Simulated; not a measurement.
## Ru_Al in Al2O3 (R-3c), charge −1

Aim: the structure, spin and electronic states of Ru_Al in Al2O3 (R-3c) with charge −1. The model is a cell of 80 host atoms with 1 Al taken out and 1 Ru put in.

Program: an electronic-structure code. Level of theory: plane-wave PAW DFT, PBEsol; relaxation and single points of a defect supercell at fixed charge in a uniform background. Results are calculated unless marked as measured.

## (1) The structure

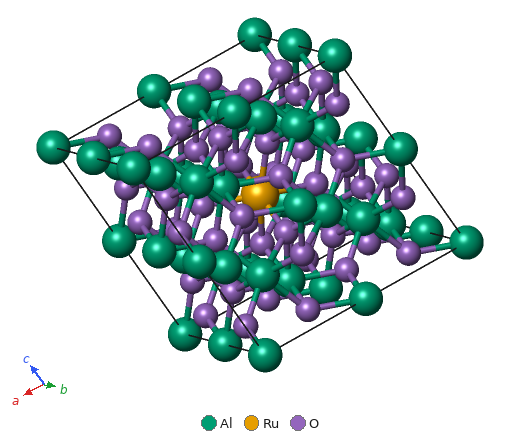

The cell as given, slightly off an axis (aluminium teal, ruthenium orange, oxygen purple). Bonds to atoms that aren't drawn are left out. Some periodic images of atoms are drawn too.

The cell holds 80 atoms: 31 Al, 1 Ru and 48 O. Its edges and angles: a = 10.278 Å, b = 10.278 Å, c = 10.278 Å, α = 55.3°, β = 55.3°, γ = 55.3°. It derives from Al2O3 (space group R-3c). Nearest the centre at fractional (0.426, 0.426, 0.426): Ru2 at 0.00 Å, O49 at 1.86 Å, O20 at 1.86 Å, O26 at 1.86 Å, O47 at 1.97 Å, O25 at 1.97 Å, O18 at 1.97 Å, Al1 at 2.66 Å. The cell carries charge −1.

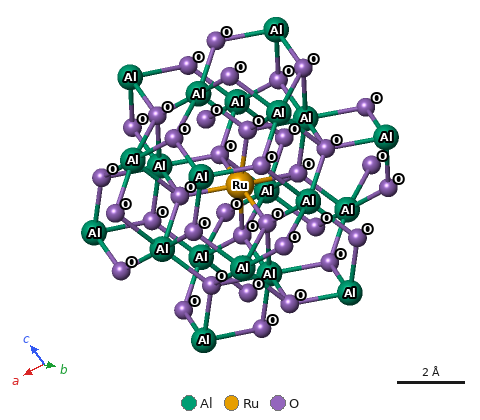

The atoms within 5 Å of the centre.

Screening for the image-charge correction: ε∞ = (3.29, 3.29, 3.26), ε0 = (9.66, 9.66, 11.75), from a response run on this crystal (DFPT, PBEsol) at that run's own cell.

The cell's shortest repeat is 9.5 Å.

The run is spin-polarised, with the moment locked to 2 μB.

## (2) Relaxing the atoms, PBEsol

Each atom starts 0.05 Å or so off its site in a random direction: a symmetric start keeps its symmetry, and would miss off-centre moves and Jahn–Teller distortions. Forces are taken at one point at (¼, ¼, ¼). The cell holds 1 electron more than the neutral one, with a uniform background that keeps it neutral on the whole. The moment is locked at 2 μB to get this spin state; other moments, where tried, are runs of their own.

File qm1_M2.relax/input.yaml:

```yaml
crystal:
  lattice:
    - [4.77330533, 2.75586912, 8.67524507]
    - [-4.77330533, 2.75586912, 8.67524507]
    - [0.0, -5.51173823, 8.67524507]
  atoms:
    - { symbol: Al, position: [0.3239766, 0.3239766, 0.3239766] }
    - { symbol: Ru, position: [0.4260234, 0.4260234, 0.4260234], spin: 2.0 }
    - { symbol: Al, position: [0.0739766, 0.0739766, 0.0739766] }
    - { symbol: Al, position: [0.1760234, 0.1760234, 0.1760234] }
    - { symbol: O, position: [0.22208415, 0.02791585, 0.375] }
    - { symbol: O, position: [0.47208415, 0.125, 0.27791585] }
    - { symbol: O, position: [0.02791585, 0.375, 0.22208415] }
    - { symbol: O, position: [0.375, 0.22208415, 0.02791585] }
    - { symbol: O, position: [0.125, 0.27791585, 0.47208415] }
    - { symbol: O, position: [0.27791585, 0.47208415, 0.125] }
    - { symbol: Al, position: [0.3239766, 0.3239766, 0.8239766] }
    - { symbol: Al, position: [0.4260234, 0.4260234, 0.9260234] }
    - { symbol: Al, position: [0.0739766, 0.0739766, 0.5739766] }
    - { symbol: Al, position: [0.1760234, 0.1760234, 0.6760234] }
    - { symbol: O, position: [0.22208415, 0.02791585, 0.875] }
    - { symbol: O, position: [0.47208415, 0.125, 0.77791585] }
    - { symbol: O, position: [0.02791585, 0.375, 0.72208415] }
    - { symbol: O, position: [0.375, 0.22208415, 0.52791585] }
    - { symbol: O, position: [0.125, 0.27791585, 0.97208415] }
    - { symbol: O, position: [0.27791585, 0.47208415, 0.625] }
    - { symbol: Al, position: [0.3239766, 0.8239766, 0.3239766] }
    - { symbol: Al, position: [0.4260234, 0.9260234, 0.4260234] }
    - { symbol: Al, position: [0.0739766, 0.5739766, 0.0739766] }
    - { symbol: Al, position: [0.1760234, 0.6760234, 0.1760234] }
    - { symbol: O, position: [0.22208415, 0.52791585, 0.375] }
    - { symbol: O, position: [0.47208415, 0.625, 0.27791585] }
    - { symbol: O, position: [0.02791585, 0.875, 0.22208415] }
    - { symbol: O, position: [0.375, 0.72208415, 0.02791585] }
    - { symbol: O, position: [0.125, 0.77791585, 0.47208415] }
    - { symbol: O, position: [0.27791585, 0.97208415, 0.125] }
    - { symbol: Al, position: [0.3239766, 0.8239766, 0.8239766] }
    - { symbol: Al, position: [0.4260234, 0.9260234, 0.9260234] }
    - { symbol: Al, position: [0.0739766, 0.5739766, 0.5739766] }
    - { symbol: Al, position: [0.1760234, 0.6760234, 0.6760234] }
    - { symbol: O, position: [0.22208415, 0.52791585, 0.875] }
    - { symbol: O, position: [0.47208415, 0.625, 0.77791585] }
    - { symbol: O, position: [0.02791585, 0.875, 0.72208415] }
    - { symbol: O, position: [0.375, 0.72208415, 0.52791585] }
    - { symbol: O, position: [0.125, 0.77791585, 0.97208415] }
    - { symbol: O, position: [0.27791585, 0.97208415, 0.625] }
    - { symbol: Al, position: [0.8239766, 0.3239766, 0.3239766] }
    - { symbol: Al, position: [0.9260234, 0.4260234, 0.4260234] }
    - { symbol: Al, position: [0.5739766, 0.0739766, 0.0739766] }
    - { symbol: Al, position: [0.6760234, 0.1760234, 0.1760234] }
    - { symbol: O, position: [0.72208415, 0.02791585, 0.375] }
    - { symbol: O, position: [0.97208415, 0.125, 0.27791585] }
    - { symbol: O, position: [0.52791585, 0.375, 0.22208415] }
    - { symbol: O, position: [0.875, 0.22208415, 0.02791585] }
    - { symbol: O, position: [0.625, 0.27791585, 0.47208415] }
    - { symbol: O, position: [0.77791585, 0.47208415, 0.125] }
    - { symbol: Al, position: [0.8239766, 0.3239766, 0.8239766] }
    - { symbol: Al, position: [0.9260234, 0.4260234, 0.9260234] }
    - { symbol: Al, position: [0.5739766, 0.0739766, 0.5739766] }
    - { symbol: Al, position: [0.6760234, 0.1760234, 0.6760234] }
    - { symbol: O, position: [0.72208415, 0.02791585, 0.875] }
    - { symbol: O, position: [0.97208415, 0.125, 0.77791585] }
    - { symbol: O, position: [0.52791585, 0.375, 0.72208415] }
    - { symbol: O, position: [0.875, 0.22208415, 0.52791585] }
    - { symbol: O, position: [0.625, 0.27791585, 0.97208415] }
    - { symbol: O, position: [0.77791585, 0.47208415, 0.625] }
    - { symbol: Al, position: [0.8239766, 0.8239766, 0.3239766] }
    - { symbol: Al, position: [0.9260234, 0.9260234, 0.4260234] }
    - { symbol: Al, position: [0.5739766, 0.5739766, 0.0739766] }
    - { symbol: Al, position: [0.6760234, 0.6760234, 0.1760234] }
    - { symbol: O, position: [0.72208415, 0.52791585, 0.375] }
    - { symbol: O, position: [0.97208415, 0.625, 0.27791585] }
    - { symbol: O, position: [0.52791585, 0.875, 0.22208415] }
    - { symbol: O, position: [0.875, 0.72208415, 0.02791585] }
    - { symbol: O, position: [0.625, 0.77791585, 0.47208415] }
    - { symbol: O, position: [0.77791585, 0.97208415, 0.125] }
    - { symbol: Al, position: [0.8239766, 0.8239766, 0.8239766] }
    - { symbol: Al, position: [0.9260234, 0.9260234, 0.9260234] }
    - { symbol: Al, position: [0.5739766, 0.5739766, 0.5739766] }
    - { symbol: Al, position: [0.6760234, 0.6760234, 0.6760234] }
    - { symbol: O, position: [0.72208415, 0.52791585, 0.875] }
    - { symbol: O, position: [0.97208415, 0.625, 0.77791585] }
    - { symbol: O, position: [0.52791585, 0.875, 0.72208415] }
    - { symbol: O, position: [0.875, 0.72208415, 0.52791585] }
    - { symbol: O, position: [0.625, 0.77791585, 0.97208415] }
    - { symbol: O, position: [0.77791585, 0.97208415, 0.625] }
  host:
    repeats: [2, 2, 2]
    atoms:
      - { symbol: Al, position: [0.6479532, 0.6479532, 0.6479532] }
      - { symbol: Al, position: [0.8520468, 0.8520468, 0.8520468] }
      # ... 8 more atoms of the perfect host
total_charge: -1
basis:
  ecutwfc: 420
  xc_grid: 2
hamiltonian:
  xc: pbesol
  pseudopotentials: { kind: paw, paw: { folder: soft_1 }, xc_functional: pbe }
kpoints:
  mp_grid: { grid: [1, 1, 1], shift: [0.25, 0.25, 0.25] }
magnetization:
  spin_polarized: true
  initial_magnetization: 2
  spin_locking: { lock_magnetization: hard }
scf:
  occupations: { method: fixed }
  max_iter: 60
output:
  forces: true
  charged_corrections:
    epsilon: [3.29, 3.29, 3.26]
    static_epsilon: [9.66, 9.66, 11.75]
    defect_position: [0.426023, 0.426023, 0.426023]
relax:
  f_tol: 0.02
  max_steps: 80
  random_displacement: { amplitude: 0.05, seed: 9176 }
checkpoint:
  write: "../qm1_M2.relax.run"
  compress: false
  write_wavefunctions: true
  write_every: 100000
```

On the command line:

```
$ dft run input.yaml --threads 4 --pin off --max-ram 15073MiB --backend cpu --events-out ev --progress --plain --runs-dir out
```

Numbers of over 12 decimals in the logs are rounded to 6 here.

The program printed:

```text
[... repeated set-up lines and file paths are left out, and long positions are rounded to six places ...]
Engine: dft, aarch64-unknown-linux-gnu
Pseudopotentials: kind: paw
Pseudopotential: Al, paw, valence charge 3, recommended cutoff 420 eV (normal), soft_1/Al.paw
Pseudopotential: Ru, paw, valence charge 16, recommended cutoff 420 eV (normal), soft_1/Ru.paw
Pseudopotential: O, paw, valence charge 6, recommended cutoff 420 eV (normal), soft_1/O.paw
Functional definition: PBEsol
  exchange = pbesol_x
  correlation = pbesol_c
Crystal: 80 atoms, lattice volume = 684.717 Å³
Basis set: ecut = 420 eV, 13355 PW (Γ), exchange–correlation on 144×144×144 points (8 copies of the dense FFT grid, shifted against one another)
Bands: 280, of which v1, the nominal top of the filled ones, is band 199 counted from 1 (198 counted from 0)
Symmetry: 1 space group operations
k-points: 1
Non-local potential: Al, projectors of the file, l = 0: 2, l = 1: 2, l = 2: 1
Non-local potential: Ru, projectors of the file, l = 0: 3, l = 1: 2, l = 2: 2, l = 3: 1
Non-local potential: O, projectors of the file, l = 0: 2, l = 1: 2, l = 2: 1
PAW form: soft (Blöchl's): semilocal exchange-correlation on the pseudo side does not see the compensation charge
PAW frozen core: Al, regenerated for the run's functional, and the local potential with it (the file was generated under x = pbe(κ = 0.804, μ = 0.219515), c = pbe(β = 0.066725))
PAW frozen core: Ru, regenerated for the run's functional, and the local potential with it (the file was generated under x = pbe(κ = 0.804, μ = 0.219515), c = pbe(β = 0.066725))
PAW frozen core: O, regenerated for the run's functional, and the local potential with it (the file was generated under x = pbe(κ = 0.804, μ = 0.219515), c = pbe(β = 0.066725))
PAW one-centre angular grid: Al, 110 points (default); XC on 64 Gauss nodes
PAW one-centre angular grid: Ru, 590 points (default); XC on 64 Gauss nodes
PAW one-centre angular grid: O, 110 points (default); XC on 64 Gauss nodes
Initial density: superposition of atomic densities (chi_scale 0.1, normalization cell, long waves kept (reshape's long-wave potential 0.26 eV rms))
Starting moments: Σ|m| = 2 μB on 1 of 80 sites
Initial wavefunctions: pseudopotential atomic-orbital guess
Functional: x = pbesol(κ = 0.804, μ = 0.123457), c = pbesol(β = 0.046)
SCF iter   1: F=—  HF=-49122.598506 eV  |F-HF|=—  |Δ(HF+E_count)|=         —  Δρ=5.84e-2 (↑5.70e-2 ↓5.84e-2)  dr2=9.24e1  dr2_m=5.91e-1  M=2.000 μB ∫|m|=2.031 μB  β_m=0.30  ethr=3.10e-3  ⟨swp⟩=5.0  Hψ=1682  notcnv=0  defer=156
preconditioner: auto → Resta (q_TF=auto, 2.492 Å⁻¹)  ε∞=3.4  [insulator: Δε(μ)=0.163 eV  Ē_g=18.119 eV  n_scr=174 (ndim 8)  ℏωp=28.0 eV  f_vac=0.000  ε∞_Penn≈3.4]
spin=Collinear: Resta preconditioning applied to the charge; magnetization (m = ρ↑ − ρ↓) channel mixes plain (no charge-response kernel on spin).
SCF iter   2: F=—  HF=-49103.859863 eV  |F-HF|=—  |Δ(HF+E_count)|=    1.87e1  Δρ=3.16e-2 (↑3.16e-2 ↓3.04e-2)  dr2=2.11e1  dr2_m=8.34e-1  M=2.000 μB ∫|m|=2.050 μB  β_m=0.42  ethr=3.10e-3  ⟨swp⟩=3.0  Hψ=984  notcnv=0  defer=156
SCF iter   3: F=—  HF=-49099.101923 eV  |F-HF|=—  |Δ(HF+E_count)|=    4.76e0  Δρ=2.03e-2 (↑2.03e-2 ↓1.60e-2)  dr2=9.66e0  dr2_m=2.43e-1  M=2.000 μB ∫|m|=2.044 μB  β_m=0.41  ethr=3.10e-3  ⟨swp⟩=2.0  Hψ=899  notcnv=0  defer=156
SCF iter   4: F=—  HF=-49098.492761 eV  |F-HF|=—  |Δ(HF+E_count)|=   6.09e-1  Δρ=1.18e-2 (↑1.18e-2 ↓9.54e-3)  dr2=1.44e0  dr2_m=1.40e-1  M=2.000 μB ∫|m|=2.039 μB  β_m=0.52  ethr=2.43e-3  ⟨swp⟩=2.5  Hψ=975  notcnv=0  defer=158
SCF iter   5: F=—  HF=-49098.319620 eV  |F-HF|=—  |Δ(HF+E_count)|=   1.73e-1  Δρ=4.96e-3 (↑4.96e-3 ↓3.34e-3)  dr2=3.14e-1  dr2_m=4.09e-2  M=2.000 μB ∫|m|=2.038 μB  β_m=0.48  ethr=3.63e-4  ⟨swp⟩=2.0  Hψ=976  notcnv=0  defer=158
SCF iter   6: F=—  HF=-49098.294990 eV  |F-HF|=—  |Δ(HF+E_count)|=   2.46e-2  Δρ=3.03e-3 (↑3.03e-3 ↓1.11e-3)  dr2=1.15e-1  dr2_m=1.58e-2  M=2.000 μB ∫|m|=2.039 μB  β_m=0.62  ethr=7.89e-5  ⟨swp⟩=2.5  Hψ=418  notcnv=0  defer=158
SCF iter   7: F=—  HF=-49098.283678 eV  |F-HF|=—  |Δ(HF+E_count)|=   1.13e-2  Δρ=1.72e-3 (↑1.72e-3 ↓5.07e-4)  dr2=3.35e-2  dr2_m=5.48e-3  M=2.000 μB ∫|m|=2.039 μB  β_m=0.81  ethr=2.89e-5  ⟨swp⟩=3.0  Hψ=894  notcnv=0  defer=158
SCF iter   8: F=—  HF=-49098.279157 eV  |F-HF|=—  |Δ(HF+E_count)|=   4.52e-3  Δρ=5.01e-4 (↑5.01e-4 ↓4.59e-4)  dr2=3.47e-3  dr2_m=6.98e-4  M=2.000 μB ∫|m|=2.039 μB  β_m=0.82  ethr=8.43e-6  ⟨swp⟩=3.0  Hψ=898  notcnv=0  defer=158
SCF iter   9: F=—  HF=-49098.279175 eV  |F-HF|=—  |Δ(HF+E_count)|=   1.75e-5  Δρ=2.92e-4 (↑1.52e-4 ↓2.92e-4)  dr2=5.57e-4  dr2_m=1.26e-4  M=2.000 μB ∫|m|=2.039 μB  β_m=0.84  ethr=8.71e-7  ⟨swp⟩=2.0  Hψ=892  notcnv=0  defer=158
SCF iter  10: F=—  HF=-49098.279149 eV  |F-HF|=—  |Δ(HF+E_count)|=   2.58e-5  Δρ=9.43e-5 (↑9.43e-5 ↓7.27e-5)  dr2=1.64e-4  dr2_m=1.03e-5  M=2.000 μB ∫|m|=2.039 μB  β_m=0.78  ethr=1.40e-7  ⟨swp⟩=3.0  Hψ=813  notcnv=0  defer=158
SCF iter  11: F=—  HF=-49098.279121 eV  |F-HF|=—  |Δ(HF+E_count)|=   2.85e-5  Δρ=2.94e-5 (↑2.94e-5 ↓2.88e-5)  dr2=1.35e-5  dr2_m=2.62e-6  M=2.000 μB ∫|m|=2.039 μB  β_m=0.83  ethr=4.12e-8  ⟨swp⟩=2.0  Hψ=803  notcnv=0  defer=158
[...]
relax step   4: F+E_penalty+E_count = -49102.61522387 eV  Δ(F+E_penalty+E_count) = -9.569e-2 eV  max|allowed force component| = 1.920e0 eV/Å  Δτ_max = 0.2000 Å  (10 SCF iters, dr2 threshold 1.00e-4 eV, accepted)
relax step   5: F+E_penalty+E_count = -49102.85958412 eV  Δ(F+E_penalty+E_count) = -2.444e-1 eV  max|allowed force component| = 7.413e-1 eV/Å  Δτ_max = 0.1173 Å  (8 SCF iters, dr2 threshold 1.00e-4 eV, accepted)
relax step   6: F+E_penalty+E_count = -49102.52421778 eV  Δ(F+E_penalty+E_count) = +3.354e-1 eV  max|allowed force component| = 1.594e0 eV/Å  Δτ_max = 0.2000 Å  (10 SCF iters, dr2 threshold 8.19e-5 eV, rejected (line search))
relax step   7: F+E_penalty+E_count = -49102.91177090 eV  Δ(F+E_penalty+E_count) = -5.219e-2 eV  max|allowed force component| = 8.923e-2 eV/Å  Δτ_max = 0.0358 Å  (12 SCF iters, accepted)
relax step   8: F+E_penalty+E_count = -49102.91427602 eV  Δ(F+E_penalty+E_count) = -2.505e-3 eV  max|allowed force component| = 4.997e-2 eV/Å  Δτ_max = 0.0095 Å  (9 SCF iters, dr2 threshold 4.98e-7 eV, accepted)
relax step   9: F+E_penalty+E_count = -49102.91501390 eV  Δ(F+E_penalty+E_count) = -7.379e-4 eV  max|allowed force component| = 3.397e-2 eV/Å  Δτ_max = 0.0037 Å  (9 SCF iters, accepted)
[...]
relax step  10: F+E_penalty+E_count = -49102.91543251 eV  Δ(F+E_penalty+E_count) = -4.186e-4 eV  max|allowed force component| = 1.274e-2 eV/Å  Δτ_max = 0.0048 Å  (9 SCF iters, accepted)
NSCF: frozen V_eff on 1 k-points
the band table was solved once a step of the walk had ended and its energy, with any forces and stress, was formed, with the checks that follow a solve (2816 applications of the Hamiltonian). They found nothing against the state; [...]
SCF converged after 9 iterations
Stability checked in part: among states of this total moment the steps that led to this state did not find it unstable. No probe was made; neither looks for a lower state of another moment (fixed_total_moment; see scf.lower_state_search)
Magnetization: 2.0000 μB (200.0000 up, 198.0000 down)
Absolute magnetization: 2.0514 μB (∫|ρ↑−ρ↓|, with the PAW one-centre terms)
Spin contamination: 0.0038 ħ² per cell (⟨S²⟩ above its minimum at these occupations)
Per-site moments (μB) at R_I (Å): [(-0.000106579, 0.770472), (1.174553, 0.834528), (9.724415363953498e-5, 0.766083), [... 77 left out ...]
Free energy (F): -49102.915433 eV
Harris-Foulkes:  -49102.915433 eV  (|F-HF|=1.01e-9)
Internal energy: -49102.915433 eV  (E = F + TS)
E sigma→0 (E₀):  -49102.915433 eV
Fermi energy:    12.133990 (↑ 12.600197, ↓ 11.360915) eV
--- Per-component energies (eV) ---
  E_band       = 310.796345
  E_kinetic    = 9557.529823
  E_local      = -18085.498490  (includes V_loc(G=0)·N_el)
  E_nonlocal   = 3247.926312
  E_hartree    = 6860.893357
  E_xc         = -4821.129501
  E_vxc        = -5611.627881  (∫ρ·V_xc dr)
  E_paw        = -25170.376924  (= ΣΔE_a)
  E_vpaw       = -2519.358613  (= ΣTr[D̂ρ^β])
  E_aug_tail   = 0.038729  (compensation charges beyond the density's cutoff)
  E_ewald      = -20694.839165
  E_core_change = 2.540427  (= ΣΔE_core)
  E_smearing   = -0.000000  (= −TS)
  E_closure    = 0.000000  (closes the sum)
  E_deformation_potential = -18.804681  (in the stress; not in F)
  Σ components = -49102.915433   (vs F -49102.915433, Δ=0.00e0)
--- Forces (eV/Å), atoms counted from 1 ---
  atom   1  Al     0.00255132     0.00391095     0.00211348
  atom   2  Ru    -0.00038291    -0.00991657     0.00565029
  [... 15 atoms left out ...]
  atom  18  O      0.00359343    -0.00672106    -0.00439624
  [... 1 atom left out ...]
  atom  20  O      0.00283282    -0.00212793    -0.00851061
  [... 4 atoms left out ...]
  atom  25  O     -0.00011819     0.00116705     0.00403304
  atom  26  O      0.00696706     0.00669094     0.01092092
  [... 20 atoms left out ...]
  atom  47  O     -0.00399237     0.00641923    -0.01273576
  [... 1 atom left out ...]
  atom  49  O      0.00335858     0.00723923     0.00478885
  [... 3 atoms left out ...]
  atom  53  Al    -0.01019798     0.00364320    -0.00167041
  [... 9 atoms left out ...]
  atom  63  Al    -0.00500923    -0.00617442    -0.00036196
  [... 17 atoms left out ...]
  max |Σ_I F_I| component: 6.89e-6 eV/Å
--- Charged-cell corrections in eV (Makov–Payne, q = -1.000 e, ε = [9.660, 9.660, 11.750]) ---
  F (periodic)     = -49102.915433  (uncorrected; the corrections below are reported, never added to it)
  E_corr1          = +0.228800  (monopole, q²α_M/2ε̄L, of the cell on which ε is isotropic)
  F Makov-Payne    = -49102.686633  (F + E_corr1; no measured alignment; for a localised charge, not one spread in a band: unchecked)
  no potential alignment in this run, which stands beside a crystal: run the host's input off dft write-host-input, and read the two finished runs by dft place-levels (neither reads a slab, a wire or a sheet, whose cell leaves a vacuum)
--- Band table (eV) ---
  k-point 0 ↑: bands = ["-61.2812", "-31.9346", "-31.2359", "-31.1925", [... 272 left out ...] "20.8101", "20.9345", "20.9451", "20.9784"]
  k-point 0 ↓: bands = ["-60.1322", "-30.6382", "-30.4099", "-29.7088", [... 272 left out ...] "20.8329", "20.9405", "20.9589", "20.9872"]
--- Relaxed structure (10 steps of the walk, 9 accepted, 0 SCFs on fresh bases) ---
  F+E_penalty+E_count = -49102.91543251 eV   max|allowed force component| = 1.274e-2 eV/Å
  atoms:
    - { symbol: Al, position: [0.320773, 0.328440, 0.325267] }
    - { symbol: Ru, position: [0.428192, 0.429947, 0.427223] }
    [... 15 atoms left out ...]
    - { symbol: O, position: [0.373134, 0.212643, 0.532973] }
    [... 1 atom left out ...]
    - { symbol: O, position: [0.261215, 0.478532, 0.643746] }
    [... 4 atoms left out ...]
    - { symbol: O, position: [0.193505, 0.532052, 0.374178] }
    - { symbol: O, position: [0.473842, 0.648132, 0.261784] }
    [... 20 atoms left out ...]
    - { symbol: O, position: [0.529867, 0.376965, 0.210744] }
    [... 1 atom left out ...]
    - { symbol: O, position: [0.656560, 0.248239, 0.476791] }
    [... 3 atoms left out ...]
    - { symbol: Al, position: [0.574876, 0.075960, 0.573964] }
    [... 9 atoms left out ...]
    - { symbol: Al, position: [0.572263, 0.576050, 0.076495] }
    [... 17 atoms left out ...]
```

It took 3.4 min on 4 threads of Arm Neoverse V2, shared host; peak memory 2.4 GiB; 13 min of CPU time.

[end of part 1 of 2]

[Logs are printed without paths, hosts, clocks, repeated set-up lines and the standing remarks that a program may print on its own settings, such as how far it seeks lower states.]

[Hosts, paths, dates, database ids (printed as entryN), source tags and the programs' standing remarks are cut or masked in the printed files.]

[A defect's name tells the site on which it was built; relaxed atoms can leave that site.]

[For some hosts the program warned that the k-mesh of the response run may be too coarse for force constants and the static dielectric constant; such warnings are not shown here.]
